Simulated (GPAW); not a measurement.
# The Pd L₃ edge of TiPd₃: what the core hole does

TiPd₃ in the cubic space group Pm3̄m, with a = 3.820 Å. The absorbing Pd atom has four Ti at 2.70 Å and eight Pd at 2.70 Å as nearest neighbours. The Pd L₃ edge was computed with LDA in GPAW, from dipole transitions into the empty bands. Each line is drawn as a Gaussian of 2.25 eV full width that widens to 3.5 eV at 25 eV.

Both curves are for the same site and scaled to the same mean over the first 20 eV, so a change of the whole doesn't show. Each counts energy from its own Fermi level.

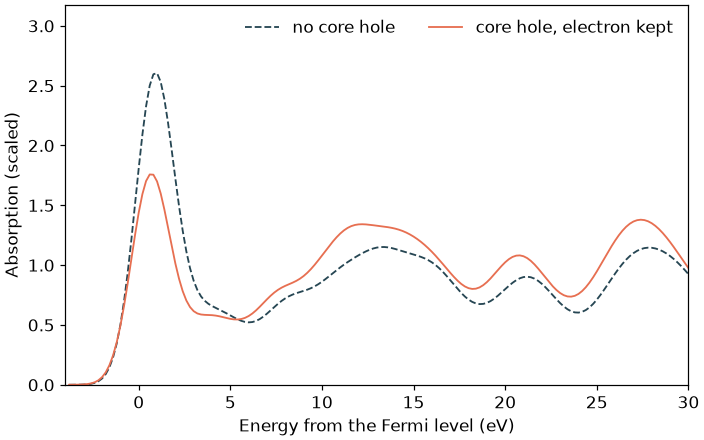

With the hole, the first 6 eV of the scaled curve hold 28 % less weight than without it. Point by point the curves differ by up to 36 % of the greatest height. In a metal the hole can pull levels below the Fermi level, where they fill and no longer absorb. A strong maximum moves from 0.9 to 0.7 eV and shrinks to 68 % of its height. Only the L₃ part is shown: the L₂ edge isn't added. The holes repeat every 6.6 Å, close enough that they may still act on each other.

Wall times of the underlying runs (GPAW, LDA, TiPd3, cutoff 430 eV), all on 4 MPI ranks of Arm Neoverse V2, shared host:

| run | atoms | k-mesh | spectrum's k-mesh | empty bands | core hole | wall time |
| --- | --- | --- | --- | --- | --- | --- |
| SCF | 4 | 7×7×7 | – | – | – | 14 s |
| core-level spectrum | 4 | 9×9×9 | 6×6×6 | 56 | – | 60 s |
| core-level spectrum | 16 | 4×4×4 | 5×5×5 | 215 | XCH | 10 min |
